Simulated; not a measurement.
Single-point calculation of CuO

The run: single-point calculation of CuO (Cccm, 8 atoms in the cell). Method and program: DFT PBE+U, scalar-relativistic, plane waves, PAW, Ueff = 4 eV on Cu d, no spin polarisation.

The structure derives from a Materials Project entry. It belongs to a series of runs on one base structure; here: the relaxed cell repeated 2 times.

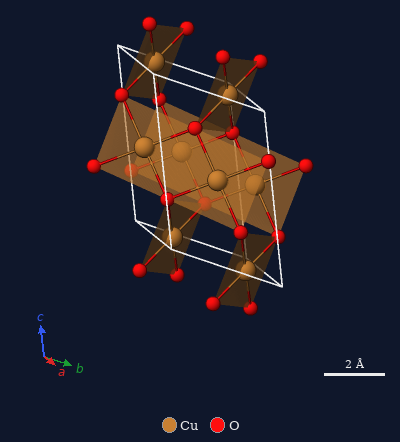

The structure (polyhedral view of the cell of the calculation, seen slightly off an axis; polyhedra are completed across the faces of the cell). An atom can appear more than once, as a periodic image.

Key numbers

| quantity | value |
| --- | --- |
| outcome | converged |
| space group (tolerance 0.01 Å) | Cccm (66) |
| electrons treated | 100 |
| free energy | −28761.5656 eV |
| Fermi energy | 10.002 eV |
| gap on the k-point mesh | none (metallic) |
| pressure | 0.00 GPa |
| largest force (length of the vector) | under 0.001 eV/Å |
| hardware | 2 threads of Arm Neoverse V1, 24 GiB of memory available, shared host |
| wall time | 76 s (CPU time 2.5 min) |
| peak memory | 1.9 GiB |

The run has no spin polarisation, so a magnetic state may lie lower.

The input
```yaml
crystal:
  lattice:
    - [4.1783996072, 0.0, 0.0]
    - [0.0, 4.2035347877, 0.0]
    - [-2.0891998036, -2.1017673939, 5.1736067094]
  atoms:
    - { symbol: Cu, position: [0.25, 0.25, 0.0] }
    - { symbol: Cu, position: [0.75, 0.75, 0.0] }
    - { symbol: Cu, position: [0.5, 0.0, 0.5] }
    - { symbol: Cu, position: [0.0, 0.5, 0.5] }
    - { symbol: O, position: [0.625, 0.125, 0.25] }
    - { symbol: O, position: [0.125, 0.625, 0.25] }
    - { symbol: O, position: [0.875, 0.375, 0.75] }
    - { symbol: O, position: [0.375, 0.875, 0.75] }
basis:
  ecutwfc: 420
kpoints:
  mp_grid: { grid: [12, 12, 12] }
hamiltonian:
  xc: pbe
  hubbard: { sites: [{ species: Cu, l: d, u_eff: 4.0 }] }
scf:
  occupations: { method: gaussian, width: 0.15 }
output:
  forces: true
  stress: true
  eigenvalues: true
  write_density: true
  write_potential: true
  elf: true
  volumetric_format: npy
```

Launched with:
```bash
dft run input.yaml --threads 2 --pin off --max-ram 5120MiB --backend cpu --events-out ev --progress --plain --runs-dir out
```

Log
```
Cu: projections on atomic orbitals take those of the free atom [Ne] 3s2 3p6 3d10 4s1, of charge +0.00 (hamiltonian.pseudopotentials.projection_atoms); the dataset's partial waves leave at most 2.0e-6 of an orbital's norm unspanned inside its sphere
O: projections on atomic orbitals take those of the free atom [He] 2s2 2p4, of charge +0.00 (hamiltonian.pseudopotentials.projection_atoms); the dataset's partial waves leave at most 1.9e-8 of an orbital's norm unspanned inside its sphere
Engine: dft, aarch64-unknown-linux-gnu
Pseudopotentials: kind: paw
Pseudopotential: Cu, paw, valence charge 19, recommended cutoff 420 eV (normal), Cu.paw
Pseudopotential: O, paw, valence charge 6, recommended cutoff 420 eV (normal), O.paw
Functional definition: PBE
  parameter kappa = 0.804
  parameter beta = 0.06672455060314922
  exchange = pbe_x(kappa = kappa, mu = beta*pi^2/3)
  correlation = pbe_c(beta = beta)
Crystal: 8 atoms, lattice volume = 90.869 Å³
Basis set: ecut = 420 eV, 1737 PW (Γ), exchange–correlation on 60×60×80 points (8 copies of the dense FFT grid, shifted against one another)
Bands: 60, of which v1, the nominal top of the filled ones, is band 50 counted from 1 (49 counted from 0)
Symmetry: 16 space group operations
Space group: Cccm (ITA 66), of the structure as read, at distance tolerance 4.5e-5 Å
k-points: 280 of 1728
Non-local potential: Cu, projectors of the file, l = 0: 3, l = 1: 2, l = 2: 3, l = 3: 1
Non-local potential: O, projectors of the file, l = 0: 2, l = 1: 2, l = 2: 1
PAW form: soft (Blöchl's): semilocal exchange-correlation on the pseudo side does not see the compensation charge
PAW one-centre angular grid: Cu, 590 points (default); XC on 64 Gauss nodes
PAW one-centre angular grid: O, 110 points (default); XC on 64 Gauss nodes
Initial density: superposition of atomic densities (chi_scale 0.1, normalization cell, long waves of neutral atoms under a Hubbard term (reshape's long-wave potential 0.00 eV rms, cloud 1.98 Å wide))
Initial wavefunctions: pseudopotential atomic-orbital guess
Functional: x = pbe(κ = 0.804, μ = 0.2195149727645171), c = pbe(β = 0.06672455060314922)
SCF iter   1: F=—  HF=-28761.106137 eV  |F-HF|=—  |Δ(HF+E_count)|=         —  Δρ=7.36e-2  dr2=3.30e0  ethr=3.10e-3  ⟨swp⟩=5.5  Hψ=53025  notcnv=0  defer=197
preconditioner: auto → LDOS  [metal: Δε(μ)=0.006 eV  Ē_g=11.949 eV  σ=0.150 eV  W_gap=0.02  n_scr=32 (ndim 8)  ℏωp=32.1 eV  f_vac=0.013  D(μ)=3.46/eV (n_scr^D=32)  β→1.0]
SCF iter   2: F=—  HF=-28765.149958 eV  |F-HF|=—  |Δ(HF+E_count)|=    4.04e0  Δρ=1.83e-1  dr2=1.77e1  ethr=3.10e-3  ⟨swp⟩=3.0  Hψ=36592  notcnv=0  defer=1047  recentre
SCF iter   3: F=—  HF=-28761.324536 eV  |F-HF|=—  |Δ(HF+E_count)|=    3.83e0  Δρ=4.29e-2  dr2=9.43e-1  ethr=3.10e-3  ⟨swp⟩=2.9  Hψ=36004  notcnv=0  defer=1054
SCF iter   4: F=—  HF=-28761.459665 eV  |F-HF|=—  |Δ(HF+E_count)|=   1.35e-1  Δρ=2.37e-2  dr2=1.56e-1  ethr=9.43e-4  ⟨swp⟩=2.0  Hψ=26295  notcnv=0  defer=1054
SCF iter   5: F=—  HF=-28761.562092 eV  |F-HF|=—  |Δ(HF+E_count)|=   1.02e-1  Δρ=6.38e-3  dr2=1.08e-2  ethr=1.56e-4  ⟨swp⟩=2.0  Hψ=25726  notcnv=0  defer=1054
SCF iter   6: F=—  HF=-28761.565164 eV  |F-HF|=—  |Δ(HF+E_count)|=   3.07e-3  Δρ=2.81e-3  dr2=2.07e-3  ethr=1.08e-5  ⟨swp⟩=2.0  Hψ=24136  notcnv=0  defer=1054
SCF iter   7: F=—  HF=-28761.565534 eV  |F-HF|=—  |Δ(HF+E_count)|=   3.69e-4  Δρ=9.60e-4  dr2=3.49e-4  ethr=2.07e-6  ⟨swp⟩=2.6  Hψ=24209  notcnv=0  defer=1054
SCF iter   8: F=—  HF=-28761.565546 eV  |F-HF|=—  |Δ(HF+E_count)|=   1.26e-5  Δρ=2.23e-4  dr2=1.28e-5  ethr=3.49e-7  ⟨swp⟩=2.4  Hψ=23901  notcnv=0  defer=1054
SCF iter   9: F=—  HF=-28761.565550 eV  |F-HF|=—  |Δ(HF+E_count)|=   3.29e-6  Δρ=4.53e-5  dr2=4.53e-7  ethr=1.28e-8  ⟨swp⟩=2.0  Hψ=23563  notcnv=0  defer=1054
SCF iter  10: F=-28761.565550 eV  HF=-28761.565550 eV  |F-HF|=1.81e-8  |Δ(HF+E_count)|=   4.73e-7  Δρ=1.42e-5  dr2=6.71e-8  ethr=1.00e-10  ⟨swp⟩=12.6  Hψ=113099  notcnv=0
SCF 1 converged in 10 iterations: F = -28761.565550 eV  dr2 = 6.71e-8
  greatest PAW one-centre occupation: 1.000 electrons in one spin orbital (limit 2), on the Cu atom at site 3 (counted from 0), in its partial waves of l = 0
```

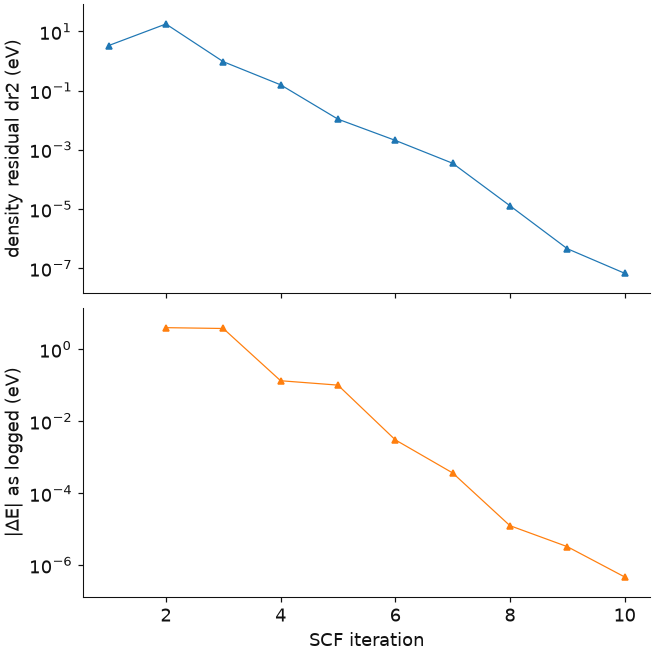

Convergence of the self-consistent field: density residual dr2 and size of the energy change against the SCF iteration. The residual comes down, with one marked jump up, by a factor of about 5, at step 2.

```
SCF converged after 10 iterations
Free energy (F): -28761.565550 eV
Harris-Foulkes:  -28761.565550 eV  (|F-HF|=1.81e-8)
Internal energy: -28761.519910 eV  (E = F + TS)
E sigma→0 (E₀):  -28761.542730 eV
Entropy (-TS):   -0.045640 eV (-5.705 meV/atom)
Fermi energy:    10.001943 eV
--- Per-component energies (eV) ---
  E_band       = -1931.718021
  E_kinetic    = 1883.513182
  E_local      = -20538.606098  (includes V_loc(G=0)·N_el)
  E_nonlocal   = 1768.970934
  E_hartree    = 8906.355428
  E_xc         = -644.847712
  E_vxc        = -827.493560  (∫ρ·V_xc dr)
  E_hubbard    = 3.331693  (on-site DFT+U / exact-exchange correction)
  E_vhub       = -69.308276  (the Hubbard potential's part of the band-sum identity)
  E_paw        = -7289.922892  (= ΣΔE_a)
  E_vpaw       = -1961.539709  (= ΣTr[D̂ρ^β])
  E_aug_tail   = 0.010969  (compensation charges beyond the density's cutoff)
  E_ewald      = -12850.325414
  E_smearing   = -0.045640  (= −TS)
  E_closure    = 0.000000  (closes the sum)
  Σ components = -28761.565550   (vs F -28761.565550, Δ=0.00e0)
--- Forces (eV/Å), atoms counted from 1 ---
  atom   1  Cu     0.00000000     0.00000000     0.00000000
  atom   2  Cu     0.00000000     0.00000000     0.00000000
  atom   3  Cu     0.00000000     0.00000000    -0.00000000
  atom   4  Cu     0.00000000     0.00000000    -0.00000000
  atom   5  O      0.00000000     0.00000000     0.00000000
  atom   6  O      0.00000000     0.00000000     0.00000000
  atom   7  O      0.00000000     0.00000000     0.00000000
  atom   8  O      0.00000000     0.00000000     0.00000000
  max |Σ_I F_I| component: 4.16e-17 eV/Å
--- Stress (GPa, compression-positive) ---
        0.009118      -0.000000       0.000000
       -0.000000      -0.056442      -0.000000
        0.000000      -0.000000       0.036211
  P = ⅓ Tr σ = -0.0037 GPa (-0.037 kbar)
--- Band table (eV; the first three rows and the last of 280) ---
  k-point 0: bands = ["-101.7449", "-101.7444", "-101.7435", "-101.7435", "-59.2496", "-59.2496", "-59.2396", "-59.2396", "-59.2264", "-59.2220", "-59.2220", "-59.2213", "-58.9279", "-58.9279", "-58.9199", "-58.9199", "-9.3858", "-8.1264", "-8.1264", "-8.0886", "2.0370", "4.1283", "4.1283", "4.2440", "4.2440", "4.5084", "4.5201", "4.8168", "4.8168", "5.4876", "5.7298", "5.9932", "6.0131", "6.0131", "6.5533", "6.6122", "6.6122", "6.6366", "6.6431", "6.6456", "6.9069", "6.9078", "7.4478", "7.6176", "7.6176", "7.8906", "7.9131", "7.9131", "9.4372", "9.4372", "10.6663", "10.6812", "11.5607", "14.4794", "14.4794", "16.4373", "17.5346", "20.6152", "20.6152", "21.7443"]
  k-point 1: bands = ["-101.7449", "-101.7444", "-101.7435", "-101.7435", "-59.2499", "-59.2493", "-59.2396", "-59.2396", "-59.2263", "-59.2220", "-59.2220", "-59.2213", "-58.9280", "-58.9277", "-58.9199", "-58.9199", "-9.3674", "-8.1726", "-8.1157", "-8.0786", "2.1009", "3.9139", "3.9303", "4.4766", "4.4912", "4.5163", "4.5278", "4.8001", "4.8285", "5.4779", "5.7342", "5.9099", "5.9634", "6.1256", "6.4751", "6.4788", "6.5548", "6.6118", "6.6123", "6.6440", "7.0838", "7.0872", "7.4330", "7.5292", "7.5338", "7.8072", "7.9634", "7.9696", "9.0795", "9.8251", "10.6372", "10.6518", "11.6673", "13.9617", "15.0524", "16.1444", "17.8840", "20.5574", "20.5923", "21.7530"]
  k-point 2: bands = ["-101.7448", "-101.7444", "-101.7435", "-101.7435", "-59.2502", "-59.2490", "-59.2397", "-59.2396", "-59.2260", "-59.2220", "-59.2220", "-59.2216", "-58.9282", "-58.9275", "-58.9199", "-58.9199", "-9.3126", "-8.2143", "-8.1937", "-8.0327", "2.2885", "3.6975", "3.7148", "4.5391", "4.5497", "4.7777", "4.7925", "4.8065", "4.8344", "5.4248", "5.7463", "5.8209", "5.8864", "6.2403", "6.2492", "6.2509", "6.5594", "6.6111", "6.6121", "6.6394", "7.3448", "7.3497", "7.3535", "7.3586", "7.3911", "7.6079", "8.0496", "8.0577", "8.7698", "10.2175", "10.5547", "10.5685", "11.9496", "13.5112", "15.6384", "15.6669", "18.5558", "20.4426", "20.5020", "21.8045"]
  k-point 279: bands = ["-101.7448", "-101.7448", "-101.7447", "-101.7447", "-59.2503", "-59.2503", "-59.2391", "-59.2391", "-59.2232", "-59.2232", "-59.2227", "-59.2227", "-58.9286", "-58.9286", "-58.9193", "-58.9193", "-8.7504", "-8.7504", "-8.1008", "-8.1008", "3.2898", "3.2898", "3.3097", "3.3097", "4.4615", "4.4615", "4.6323", "4.6323", "5.8485", "5.8485", "5.9333", "5.9333", "6.0006", "6.0006", "6.2810", "6.2810", "6.4381", "6.4381", "6.5359", "6.5359", "6.6713", "6.6713", "7.3987", "7.3987", "7.5941", "7.5941", "7.8910", "7.8910", "9.9619", "9.9619", "10.5895", "10.5895", "14.4618", "14.4618", "16.1202", "16.1202", "17.3290", "17.3290", "20.4232", "20.4232"]
Occupation matrices written to [file]
```

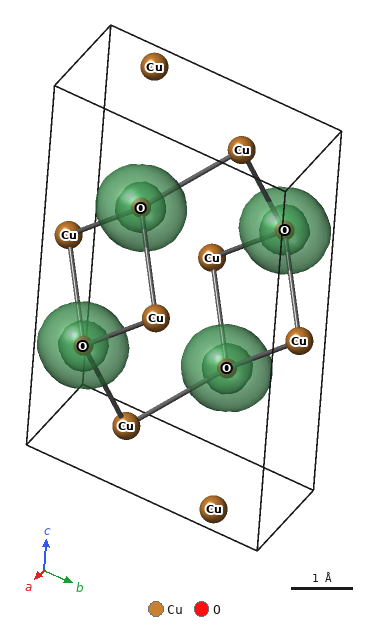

Isosurface of the ELF at 0.75 (green), seen slightly off an axis. Core shells and regions of very low density are left out. Sticks mark near contacts. The outline is the calculation cell. Values along the shortest contacts: Cu–O (1.97 Å): the ELF is about 0.20 at the midpoint; no shared pair; the contact is polar. Core electrons are frozen (PAW), so the fields are smoothed inside the atomic spheres.

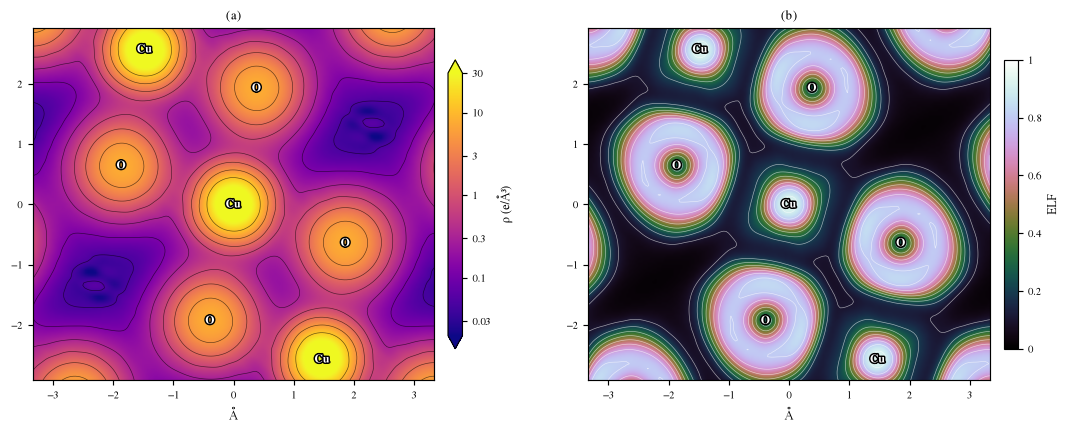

(a) valence pseudo-density; (b) ELF on the (11̄0) plane of the calculation cell. The section cuts through Cu and O sites. Cu–O (1.97 Å): ρ is about 0.63 e/Å³ halfway; the ELF is about 0.20 at the midpoint (a polar contact without a shared pair, in a metal). Away from the nuclei the density in this plane falls to 0.02 e/Å³ at its lowest. The strong features right at Cu lie inside the PAW spheres (semicore, d or f shells) and say nothing about bonding.

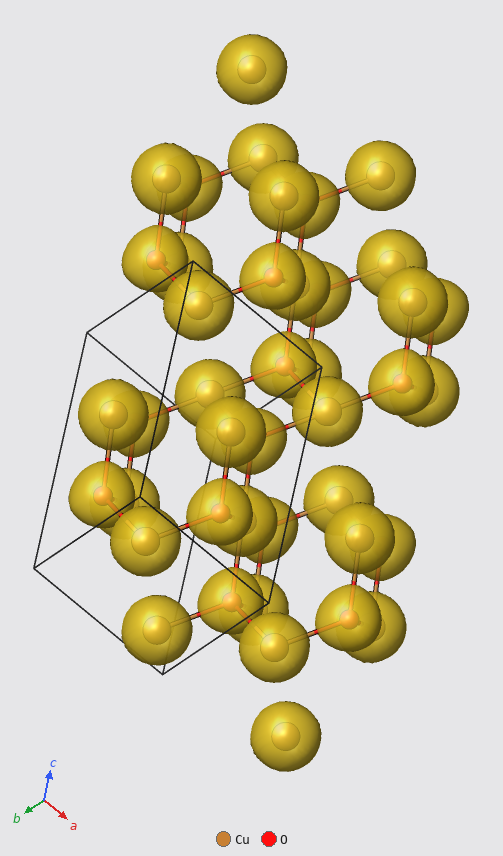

Isosurface of the valence charge density (pseudo) at 0.8 e/Å³ (yellow), seen at an oblique angle. Sticks mark near contacts. The outline is the calculation cell. At this value the density breaks into separate islands; it holds about 85 % of the electrons treated as valence (semicore included). It is pinched off along the Cu–O (1.97 Å) contacts. On the grid the lowest density along these lines, outside the cores, is 0.63 e/Å³ (Cu–O, 1.97 Å).
